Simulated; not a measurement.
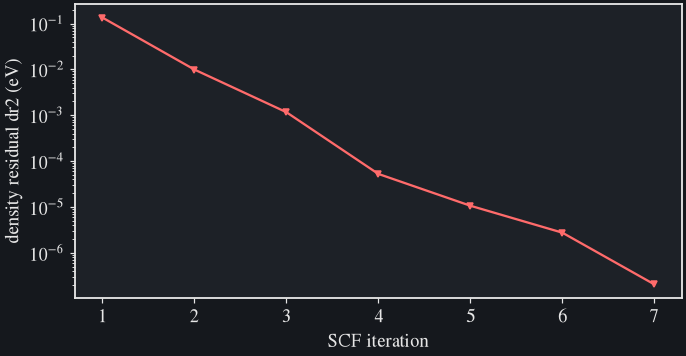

The plot shows the SCF iterations of a calculation: density residual dr2. The starting density is a sum of atomic densities corrected by a trained network.

System: Ag (P1, 8 atoms in the cell).
Method: DFT PBEsol, scalar-relativistic, plane waves, PAW; cutoff 420 eV, 10×10×10 k-mesh, Gaussian smearing of 0.15 eV.

> How did this run end?

It did not finish: the time limit cut it off after 7 iterations. The residual is still falling at the last step (down to 2.1 × 10⁻⁷).

> What is the residual at the start and at the end?

It starts near 0.1 and ends near 2 × 10⁻⁷ eV.

Timing: the PBEsol single point behind this was stopped at its time limit after 4.5 min of wall time on 2 threads of virtual AMD Turin (Zen 5). Shared host; development build.
